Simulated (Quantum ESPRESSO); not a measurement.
**How biaxial strain moves the moments of MnS (Browneite)**

Aim: follow moments and order energies of MnS (Browneite) with biaxial strain.

Method: PBE; plane waves with GBRV 1.5 PBE potentials, no spin-orbit coupling, in Quantum ESPRESSO 7.5.

### Step 1. Set-up

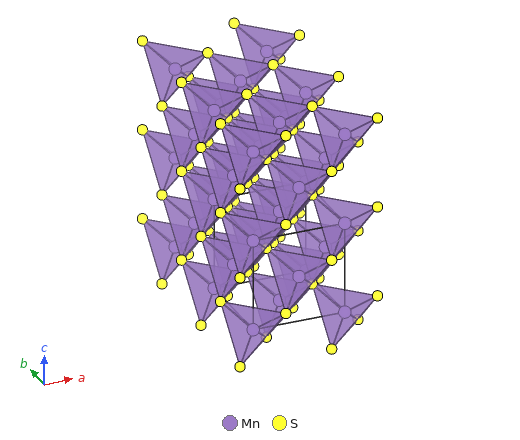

The starting structure, seen from a free direction (manganese light purple, sulfur yellow). 1×2×2 cells are drawn. This picture shows the conventional cell, with its axes. Some periodic images of atoms are drawn too.

The cell comes from the Crystallography Open Database.

### Step 2. Biaxial 0.94, ferro +

Lengths in the Cartesian xy plane scale by the factor; z is kept. Atoms keep their fractional places. Seeded atoms are those given a starting moment.

pw.in reads:

```
&CONTROL
  calculation = 'scf'
  prefix = 'pwscf'
  outdir = './tmp'
  pseudo_dir = './pseudo'
  disk_io = 'nowf'
  tprnfor = .true.
  tstress = .true.
/
&SYSTEM
  ibrav = 0
  celldm(1) = 8
  nat = 2
  ntyp = 2
  ecutwfc = 40
  ecutrho = 280
  nbnd = 19
  occupations = 'smearing'
  smearing = 'fd'
  degauss = 0.00734986
  nspin = 2
  starting_magnetization(1) = 0.3
  starting_magnetization(2) = 0
/
&ELECTRONS
  conv_thr = 4d-09
  electron_maxstep = 150
  mixing_beta = 0.3
/
ATOMIC_SPECIES
Mn     54.9380 mn_pbe_v1.5.uspp.F.UPF
S      32.0600 s_pbe_v1.4.uspp.F.UPF
CELL_PARAMETERS alat
   0.0000000000000    0.6217198950019    0.6614041436190
   0.6217198950019    0.0000000000000    0.6614041436190
   0.6217198950019    0.6217198950019    0.0000000000000
ATOMIC_POSITIONS crystal
Mn      0.0000000000    0.0000000000    0.0000000000
S       0.2500000000    0.2500000000    0.2500000000
K_POINTS automatic
6 6 6 0 0 0
```

Launch:

```console
OMP_NUM_THREADS=1 mpirun -n 2 pw.x -nk 2 -in pw.in > pw.out
```

The program printed:

```text
Program PWSCF v.7.5 starts

     Message from routine setup:
     using ibrav=0 with symmetry is DISCOURAGED, use correct ibrav instead

     K-points division:     npool     =       2
     Subspace diagonalization in iterative solution of the eigenvalue problem:

     bravais-lattice index     =            0
     lattice parameter (alat)  =       8.0000  a.u.
     unit-cell volume          =     261.7920 (a.u.)^3
     number of atoms/cell      =            2
     number of atomic types    =            2
     number of electrons       =        21.00
     number of Kohn-Sham states=           19
     kinetic-energy cutoff     =      40.0000  Ry
     charge density cutoff     =     280.0000  Ry
     scf convergence threshold =      4.0E-09
     mixing beta               =       0.3000
     number of iterations used =            8  plain     mixing
     Exchange-correlation=  SLA  PW   PBX  PBC
                           (   1   4   3   4   0   0   0)

     celldm(1)=   8.000000  celldm(2)=   0.000000  celldm(3)=   0.000000
     celldm(4)=   0.000000  celldm(5)=   0.000000  celldm(6)=   0.000000

     crystal axes: (cart. coord. in units of alat)
               a(1) = (   0.000000   0.621720   0.661404 )
               a(2) = (   0.621720   0.000000   0.661404 )
               a(3) = (   0.621720   0.621720   0.000000 )

     reciprocal axes: (cart. coord. in units 2 pi/alat)
               b(1) = ( -0.804221  0.804221  0.755967 )
               b(2) = (  0.804221 -0.804221  0.755967 )
               b(3) = (  0.804221  0.804221 -0.755967 )

     PseudoPot. # 1 for Mn read from file:
     mn_pbe_v1.5.uspp.F.UPF
     Pseudo is Ultrasoft + core correction, Zval = 15.0

     PseudoPot. # 2 for S  read from file:
     s_pbe_v1.4.uspp.F.UPF
     Pseudo is Ultrasoft + core correction, Zval =  6.0

     atomic species   valence    mass     pseudopotential
     Mn               15.00    54.93800     Mn( 1.00)
     S                 6.00    32.06000     S ( 1.00)

     Starting magnetic structure
     atomic species   magnetization
     Mn              0.300
     S               0.000

      8 Sym. Ops. (no inversion) found

   Cartesian axes

     site n.     atom                  positions (alat units)
         1        Mn     tau(   1) = (   0.0000000   0.0000000   0.0000000  )
         2        S      tau(   2) = (   0.3108599   0.3108599   0.3307021  )

     number of k points=    30  Fermi-Dirac smearing, width (Ry)=  0.0073
                       cart. coord. in units 2pi/alat
        k(    1) = (   0.0000000   0.0000000   0.0000000), wk =   0.0046296
        k(    2) = (   0.1340368   0.1340368  -0.1259946), wk =   0.0370370
        k(    3) = (   0.2680736   0.2680736  -0.2519891), wk =   0.0370370
        k(    4) = (  -0.4021103  -0.4021103   0.3779837), wk =   0.0185185
        k(    5) = (   0.2680736   0.0000000   0.0000000), wk =   0.0185185
        [... 25 further k-points ...]

     Dense  grid:    20733 G-vectors     FFT dimensions: (  40,  40,  40)

     Smooth grid:     8961 G-vectors     FFT dimensions: (  30,  30,  30)

     Check: negative core charge=   -0.000035
     Generating pointlists ...
     new r_m :   0.2269 (alat units)  1.8154 (a.u.) for type    1
     new r_m :   0.2269 (alat units)  1.8154 (a.u.) for type    2

     Initial potential from superposition of free atoms

     starting charge      20.4999, renormalised to      21.0000
     Starting wfcs are   17 randomized atomic wfcs +    2 random wfcs

     Self-consistent Calculation

     iteration #  1     ecut=    40.00 Ry     beta= 0.30
     Davidson diagonalization with overlap
     ethr =  1.00E-02,  avg # of iterations =  6.6

     total energy              =    -235.14804357 Ry
     estimated scf accuracy    <       0.84400462 Ry

     total magnetization       =     4.13 Bohr mag/cell
     absolute magnetization    =     4.13 Bohr mag/cell

     iteration #  2     ecut=    40.00 Ry     beta= 0.30
     Davidson diagonalization with overlap
     ethr =  4.02E-03,  avg # of iterations =  1.9

     total energy              =    -235.35000783 Ry
     estimated scf accuracy    <       0.10546189 Ry

     total magnetization       =     4.28 Bohr mag/cell
     absolute magnetization    =     4.28 Bohr mag/cell

     [... further iterations left out ...]

     iteration # 11     ecut=    40.00 Ry     beta= 0.30
     Davidson diagonalization with overlap
     ethr =  3.38E-10,  avg # of iterations =  1.4

     negative rho (up, down):  0.000E+00 3.006E-04

     total energy              =    -235.37241566 Ry
     estimated scf accuracy    <       0.00000006 Ry

     total magnetization       =     4.47 Bohr mag/cell
     absolute magnetization    =     4.47 Bohr mag/cell

     iteration # 12     ecut=    40.00 Ry     beta= 0.30
     Davidson diagonalization with overlap
     ethr =  3.04E-10,  avg # of iterations =  2.0

     negative rho (up, down):  0.000E+00 3.006E-04

     Magnetic moment per site  (integrated on atomic sphere of radius R)
     atom   1 (R=0.227)  charge= 12.8423  magn=  3.7820
     atom   2 (R=0.227)  charge=  3.9847  magn=  0.0820

     End of self-consistent calculation

     [... lines left out ...]
     the Fermi energy is     8.7624 ev

!    total energy              =    -235.37241569 Ry
     estimated scf accuracy    <          2.4E-09 Ry
     smearing contrib. (-TS)   =      -0.00331822 Ry
     internal energy E=F+TS    =    -235.36909747 Ry

     The total energy is F=E-TS. E is the sum of the following terms:
     one-electron contribution =    -149.26193068 Ry
     hartree contribution      =      81.21457621 Ry
     xc contribution           =     -35.21382684 Ry
     ewald contribution        =    -132.10791616 Ry

     total magnetization       =     4.47 Bohr mag/cell
     absolute magnetization    =     4.47 Bohr mag/cell

     convergence has been achieved in  12 iterations

     negative rho (up, down):  0.000E+00 3.006E-04

     Forces acting on atoms (cartesian axes, Ry/au):

     atom    1 type  1   force =    -0.00000000   -0.00000000    0.00000000
     atom    2 type  2   force =     0.00000000    0.00000000    0.00000000

     Total force =     0.000000     Total SCF correction =     0.000000

     Computing stress (Cartesian axis) and pressure

     negative rho (up, down):  0.000E+00 3.006E-04
          total   stress  (Ry/bohr**3)                   (kbar)     P=       63.05
   0.00045116  -0.00000000   0.00000000           66.37       -0.00        0.00
  -0.00000000   0.00045116   0.00000000           -0.00       66.37        0.00
   0.00000000  -0.00000000   0.00038346            0.00       -0.00       56.41

=------------------------------------------------------------------------------=
   JOB DONE.
=------------------------------------------------------------------------------=
```

Elapsed: 29 s, on 2 MPI ranks of Arm Neoverse N1, shared host; peak memory 0.2 GiB; 58 s of CPU time.

Spin moment in the atom's sphere by atom:

| atom | spin moment in the atom's sphere (μB) |
| --- | --- |
| Mn1 | 3.78 |
| S2 | 0.08 |

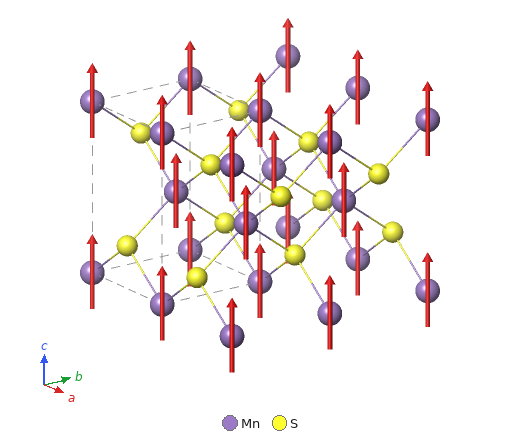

Spin moment in the atom's sphere as arrows, the longest 3.78 μB. Up and down stand for the sign. Arrows give size and sign along the axis of quantisation, drawn up and down the page. 2×2×1 conventional cells are drawn. Some periodic images of atoms are drawn too.

Read from the output:

```yaml
smearing_term_ts: 0.04515 eV
pressure: 6.305 GPa
magnetization: 4.47 μB
absolute_magnetization: 4.47 μB
final_state: ferromagnetic
```

### Step 3. Biaxial 0.94, antiferro q=(0,1/2,1/2) +-

The wavevector q is in fractions of the reciprocal vectors of the crystal's primitive cell, as the cells of these inputs are built from it; moments change sign between cells as cos(2π q·R).

pw.in reads:

```
&CONTROL
  calculation = 'scf'
  prefix = 'pwscf'
  outdir = './tmp'
  pseudo_dir = './pseudo'
  disk_io = 'nowf'
  tprnfor = .true.
  tstress = .true.
/
&SYSTEM
  ibrav = 0
  celldm(1) = 8
  nat = 4
  ntyp = 3
  ecutwfc = 40
  ecutrho = 280
  nbnd = 30
  occupations = 'smearing'
  smearing = 'fd'
  degauss = 0.00734986
  nspin = 2
  starting_magnetization(1) = 0.3
  starting_magnetization(2) = -0.3
  starting_magnetization(3) = 0
/
&ELECTRONS
  conv_thr = 8d-09
  electron_maxstep = 150
  mixing_beta = 0.3
/
ATOMIC_SPECIES
Mn1    54.9380 mn_pbe_v1.5.uspp.F.UPF
Mn2    54.9380 mn_pbe_v1.5.uspp.F.UPF
S      32.0600 s_pbe_v1.4.uspp.F.UPF
CELL_PARAMETERS alat
   0.0000000000000    0.6217198950019    0.6614041436190
   1.2434397900038    0.0000000000000    1.3228082872380
   1.2434397900038    0.6217198950019    0.6614041436190
ATOMIC_POSITIONS crystal
Mn1     0.0000000000    0.0000000000    0.0000000000
Mn2     0.0000000000    0.5000000000    0.0000000000
S       0.2500000000    0.0000000000    0.2500000000
S       0.2500000000    0.5000000000    0.2500000000
K_POINTS automatic
6 3 6 0 0 0
```

The program printed:

```text
     [... lines left out ...]
Program PWSCF v.7.5 starts
     [... lines left out ...]
     number of atoms/cell      =            4
     [... lines left out ...]
     number of electrons       =        42.00
     number of Kohn-Sham states=           30
     kinetic-energy cutoff     =      40.0000  Ry
     charge density cutoff     =     280.0000  Ry
     scf convergence threshold =      8.0E-09
     [... lines left out ...]
      4 Sym. Ops. (no inversion) found
     [... lines left out ...]
     number of k points=    26  Fermi-Dirac smearing, width (Ry)=  0.0073
     [... lines left out ...]
     iteration # 12     ecut=    40.00 Ry     beta= 0.30
     [... lines left out ...]
     Magnetic moment per site  (integrated on atomic sphere of radius R)
     atom   1 (R=0.227)  charge= 12.8500  magn=  3.7172
     atom   2 (R=0.227)  charge= 12.8500  magn= -3.7172
     atom   3 (R=0.227)  charge=  3.9835  magn= -0.0000
     atom   4 (R=0.227)  charge=  3.9835  magn=  0.0000
     [... lines left out ...]
     the Fermi energy is     8.7573 ev
!    total energy              =    -470.80245155 Ry
     estimated scf accuracy    <          6.2E-10 Ry
     smearing contrib. (-TS)   =      -0.00018076 Ry
     [... lines left out ...]
     total magnetization       =    -0.00 Bohr mag/cell
     absolute magnetization    =     8.55 Bohr mag/cell
     convergence has been achieved in  12 iterations
     [... lines left out ...]
     Total force =     0.000002     Total SCF correction =     0.000009
     [... lines left out ...]
          total   stress  (Ry/bohr**3)                   (kbar)     P=       34.68
     [... lines left out ...]
```

The job ended after 2.2 min (2 MPI ranks; peak memory 0.36 GiB).

Spin moment in the atom's sphere by atom:

| atom | spin moment in the atom's sphere (μB) |
| --- | --- |
| Mn1 | 3.72 |
| Mn2 | -3.72 |
| S3 | 0.00 |
| S4 | 0.00 |

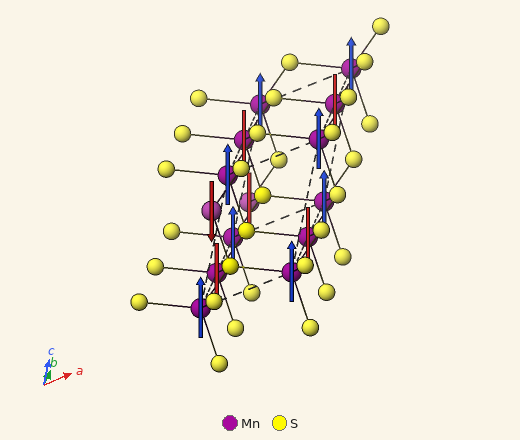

Spin moment in the atom's sphere as arrows, the longest 3.72 μB. Up and down stand for the sign. Arrows give size and sign along the axis of quantisation, drawn up and down the page. The two directions have two colours. Some periodic images of atoms are drawn too.

This step gave:

| Item | Value |
| --- | --- |
| smearing term TS | 0.002459 eV |
| pressure | 3.468 GPa |
| magnetization | 0 μB |
| absolute magnetization | 8.554 μB |
| final state | antiferromagnetic |

### Step 4. Biaxial 0.94, no spin polarisation

pw.in reads:

```
&CONTROL
  calculation = 'scf'
  prefix = 'pwscf'
  outdir = './tmp'
  pseudo_dir = './pseudo'
  disk_io = 'nowf'
  tprnfor = .true.
  tstress = .true.
/
&SYSTEM
  ibrav = 0
  celldm(1) = 8
  nat = 2
  ntyp = 2
  ecutwfc = 40
  ecutrho = 280
  nbnd = 17
  occupations = 'smearing'
  smearing = 'fd'
  degauss = 0.00734986
/
&ELECTRONS
  conv_thr = 4d-09
  electron_maxstep = 150
  mixing_beta = 0.3
/
ATOMIC_SPECIES
Mn     54.9380 mn_pbe_v1.5.uspp.F.UPF
S      32.0600 s_pbe_v1.4.uspp.F.UPF
CELL_PARAMETERS alat
   0.0000000000000    0.6217198950019    0.6614041436190
   0.6217198950019    0.0000000000000    0.6614041436190
   0.6217198950019    0.6217198950019    0.0000000000000
ATOMIC_POSITIONS crystal
Mn      0.0000000000    0.0000000000    0.0000000000
S       0.2500000000    0.2500000000    0.2500000000
K_POINTS automatic
6 6 6 0 0 0
```

The program printed:

```text
     [... lines left out ...]
Program PWSCF v.7.5 starts
     [... lines left out ...]
     number of atoms/cell      =            2
     [... lines left out ...]
     number of electrons       =        21.00
     number of Kohn-Sham states=           17
     kinetic-energy cutoff     =      40.0000  Ry
     charge density cutoff     =     280.0000  Ry
     scf convergence threshold =      4.0E-09
     [... lines left out ...]
      8 Sym. Ops. (no inversion) found
     [... lines left out ...]
     number of k points=    30  Fermi-Dirac smearing, width (Ry)=  0.0073
     [... lines left out ...]
     iteration # 12     ecut=    40.00 Ry     beta= 0.30
     [... lines left out ...]
     the Fermi energy is     8.2263 ev
!    total energy              =    -235.30914273 Ry
     estimated scf accuracy    <          1.7E-10 Ry
     smearing contrib. (-TS)   =      -0.00762645 Ry
     [... lines left out ...]
     convergence has been achieved in  12 iterations
     [... lines left out ...]
     Total force =     0.000000     Total SCF correction =     0.000000
     [... lines left out ...]
          total   stress  (Ry/bohr**3)                   (kbar)     P=     -182.18
     [... lines left out ...]
```

Elapsed: 14 s, on 2 MPI ranks; peak memory 0.18 GiB.

Numbers from this step:

```
smearing term TS : 0.1038 eV
pressure         : -18.22 GPa
final state      : non-magnetic (no spin polarisation)
```

### Step 5. Biaxial 1.06, ferro +

Changes to pw.in since step 4:

```diff
@@ -16,3 +16,3 @@
   ecutrho = 280
-  nbnd = 17
+  nbnd = 19
   occupations = 'smearing'
@@ -20,2 +20,5 @@
   degauss = 0.00734986
+  nspin = 2
+  starting_magnetization(1) = 0.3
+  starting_magnetization(2) = 0
 /
@@ -30,5 +33,5 @@
 CELL_PARAMETERS alat
-   0.0000000000000    0.6217198950019    0.6614041436190
-   0.6217198950019    0.0000000000000    0.6614041436190
-   0.6217198950019    0.6217198950019    0.0000000000000
+   0.0000000000000    0.7010883922362    0.6614041436190
+   0.7010883922362    0.0000000000000    0.6614041436190
+   0.7010883922362    0.7010883922362    0.0000000000000
 ATOMIC_POSITIONS crystal
```

The program printed:

```text
     [... lines left out ...]
Program PWSCF v.7.5 starts
     [... lines left out ...]
     number of atoms/cell      =            2
     [... lines left out ...]
     number of electrons       =        21.00
     number of Kohn-Sham states=           19
     kinetic-energy cutoff     =      40.0000  Ry
     charge density cutoff     =     280.0000  Ry
     scf convergence threshold =      4.0E-09
     [... lines left out ...]
      8 Sym. Ops. (no inversion) found
     [... lines left out ...]
     number of k points=    30  Fermi-Dirac smearing, width (Ry)=  0.0073
     [... lines left out ...]
     iteration # 10     ecut=    40.00 Ry     beta= 0.30
     [... lines left out ...]
     Magnetic moment per site  (integrated on atomic sphere of radius R)
     atom   1 (R=0.246)  charge= 13.0340  magn=  4.3170
     atom   2 (R=0.246)  charge=  4.4221  magn=  0.1108
     [... lines left out ...]
     the Fermi energy is     6.1491 ev
!    total energy              =    -235.37529129 Ry
     estimated scf accuracy    <          1.3E-09 Ry
     smearing contrib. (-TS)   =      -0.00043136 Ry
     [... lines left out ...]
     total magnetization       =     4.99 Bohr mag/cell
     absolute magnetization    =     4.99 Bohr mag/cell
     convergence has been achieved in  10 iterations
     [... lines left out ...]
     Total force =     0.000000     Total SCF correction =     0.000000
     [... lines left out ...]
          total   stress  (Ry/bohr**3)                   (kbar)     P=      -47.76
     [... lines left out ...]
```

Elapsed: 25 s, on 2 MPI ranks; peak memory 0.23 GiB; 50 s of CPU time.

This step gave:

* smearing term TS: 0.005869 eV
* pressure: -4.776 GPa
* magnetization: 4.986 μB
* absolute magnetization: 4.986 μB
* final state: ferromagnetic
* largest moment: 4.317 μB

### Step 6. All points

The runs not shown differ from these in the moved quantity alone.

States, by row:

| biaxial | ferro + | antiferro q=(0,1/2,1/2) +- | no spin polarisation |
| --- | --- | --- | --- |
| 0.94 | ferromagnetic | antiferromagnetic | non-magnetic |
| 0.96 | ferromagnetic | antiferromagnetic | non-magnetic |
| 0.98 | ferromagnetic | antiferromagnetic | non-magnetic |
| 1 | ferromagnetic | antiferromagnetic | non-magnetic |
| 1.02 | ferromagnetic | antiferromagnetic | non-magnetic |
| 1.04 | ferromagnetic | antiferromagnetic | non-magnetic |
| 1.06 | ferromagnetic | antiferromagnetic | non-magnetic |

Table of largest site moment by biaxial:

| biaxial (factor) | ferro + (μB) | antiferro q=(0,1/2,1/2) +- (μB) |
| --- | --- | --- |
| 0.9400 | 3.78 | 3.72 |
| 0.9600 | 3.93 | 3.82 |
| 0.9800 | 4.04 | 3.91 |
| 1.0000 | 4.14 | 3.99 |
| 1.0200 | 4.21 | 4.06 |
| 1.0400 | 4.27 | 4.12 |
| 1.0600 | 4.32 | 4.18 |

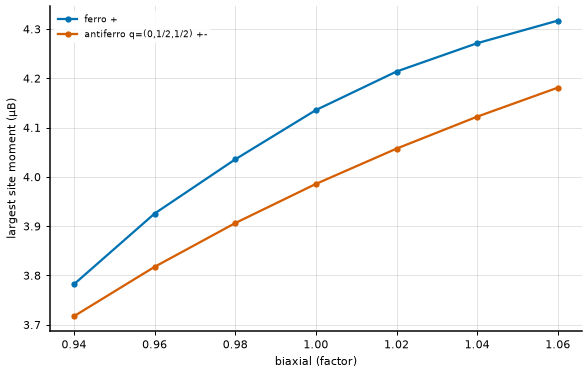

Largest site moment against biaxial.

Table of energy less that of the parallel start by biaxial; values in meV a seeded atom:

| biaxial (factor) | antiferro q=(0,1/2,1/2) +- | no spin polarisation |
| --- | --- | --- |
| 0.9400 | -392 | 861 |
| 0.9600 | -357 | 1106 |
| 0.9800 | -319 | 1349 |
| 1.0000 | -279 | 1586 |
| 1.0200 | -239 | 1815 |
| 1.0400 | -201 | 2032 |
| 1.0600 | -169 | 2234 |

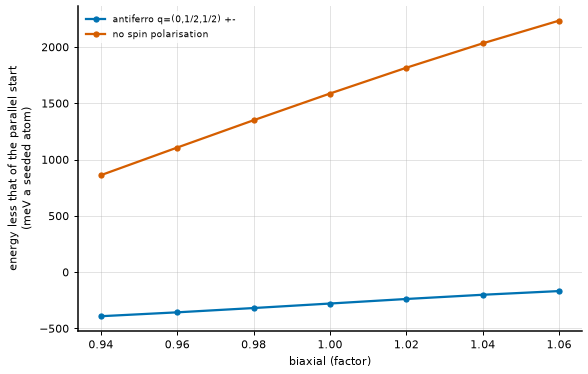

Energy less that of the parallel start, plotted against biaxial.

The energy over the lowest by biaxial; values in meV an atom:

| biaxial (factor) | ferro + | antiferro q=(0,1/2,1/2) +- | no spin polarisation |
| --- | --- | --- | --- |
| 0.9400 | 209 | 13.2 | 640 |
| 0.9600 | 179 | 0.321 | 732 |
| 0.9800 | 160 | 0 | 834 |
| 1.0000 | 151 | 11.4 | 944 |
| 1.0200 | 153 | 33.1 | 1060 |
| 1.0400 | 166 | 64.9 | 1182 |
| 1.0600 | 190 | 105 | 1307 |

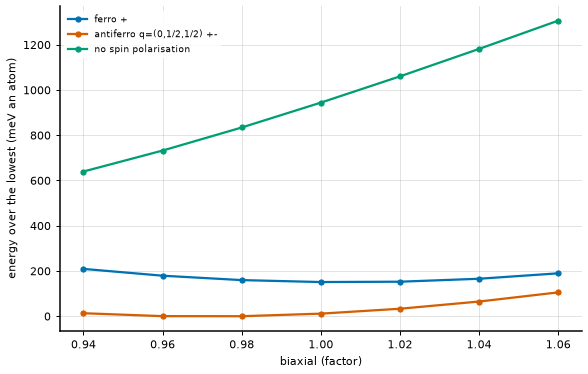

Energy over the lowest, plotted against biaxial.

### Step 7. What came out

| Item | Value |
| --- | --- |
| moment, parallel start | 3.78 to 4.32 μB |
| states met from these starts | antiferromagnetic and ferromagnetic |

What this shows: The moment of the parallel start goes from 3.78 μB at 0.94 to 4.32 μB at 1.06. The net moment of the cell goes from 4.47 to 4.99 μB. The radius of the spheres follows the nearest distance, so part of the change of the site moments is the spheres'. The largest moment of the start antiferro q=(0,1/2,1/2) +- lies between 3.72 and 4.18 μB. The start antiferro q=(0,1/2,1/2) +- lies under the parallel one at every finished point, by 169 to 392 meV a seeded atom. Energies are free energies at an electronic temperature of 1160 K, which lowers moments and differences where the moments are itinerant. No Hubbard term acts here. In such compounds local and semilocal functionals without one often delocalise the d electrons, and can shrink or lose moments and miss the size, sign and order of the couplings.

[Logs and program files are shortened in this print: banners, set-up blocks, solver, clock and traceback lines can be left out without a mark of their own.]

[Logs are printed without paths, hosts, clocks, repeated set-up lines and the standing remarks that a program may print on its own settings, such as how far it seeks lower states.]

[Hosts, paths, dates, database ids (printed as entryN), source tags and the programs' standing remarks are cut or masked in the printed files.]

[Where a cell is said to come from a database of computed structures, the database is the Materials Project.]
